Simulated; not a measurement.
Input of the run:

```
crystal:
  lattice:
    - [4.2969999022, 0.0, 0.0]
    - [-2.1484999511, 3.7213110754, 0.0]
    - [0.0, 0.0, 7.0130006603]
  atoms:
    - { symbol: La, position: [0.0, 0.0, 0.0] }
    - { symbol: Al, position: [0.3333333333, 0.6666666667, 0.6387] }
    - { symbol: Al, position: [0.6666666667, 0.3333333333, 0.3613] }
    - { symbol: Ge, position: [0.3333333333, 0.6666666667, 0.27192] }
    - { symbol: Ge, position: [0.6666666667, 0.3333333333, 0.72808] }
basis:
  ecutwfc: 420
  ecutrho_ratio: 4
kpoints:
  mp_grid: { grid: [8, 8, 4] }
  band_path:
    path:
      - [[0.0, 0.0, 0.0], [0.5, 0.0, 0.0], [0.33333333, 0.33333333, 0.0], [0.0, 0.0, 0.0], [0.0, 0.0, 0.5], [0.5, 0.0, 0.5], [0.33333333, 0.33333333, 0.5], [0.0, 0.0, 0.5]]
      - [[0.5, 0.0, 0.5], [0.5, 0.0, 0.0]]
      - [[0.33333333, 0.33333333, 0.5], [0.33333333, 0.33333333, 0.0]]
    npoints: 10
hamiltonian:
  xc: pbe
scf:
  occupations: { method: gaussian, width: 0.05 }
output:
  forces: true
  stress: true
  eigenvalues: true
  populations: true
  hubbard: { sites: [{ species: La, l: f }] }
  eigenstates:
    nscf_kmesh: { grid: [10, 10, 6] }
    de_dk: true
    e_range: [-2.5, 2.5]
  write_density: true
  write_potential: true
  elf: true
  volumetric_format: npy
magnetization:
  noncollinear: true
  spin_orbit: true
```

Run as:
```bash
dft run input.yaml --threads 8 --pin off --max-ram 15360MiB --backend cpu --events-out ev --progress --plain --runs-dir out
```

How will the La f shell be filled?

Counting eigenvalues over 0.6 as filled, La has 0 filled f states (f⁰); the eigenvalues sum to 0.2.

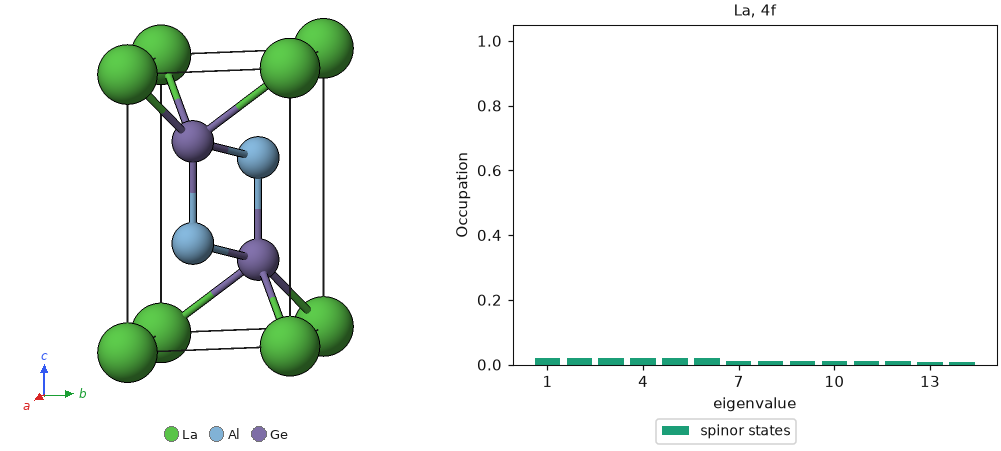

Eigenvalues of the local occupation matrix of the f shell (Löwdin-orthogonalised atomic projectors). The structure is drawn too.

Timing: the PBE single point with spin-orbit coupling behind this (5 atoms in its input) took 45 s on 8 threads of Arm Neoverse V1, with a peak memory of 1.5 GiB. The host was shared, so the time is rough. The program was a development build.
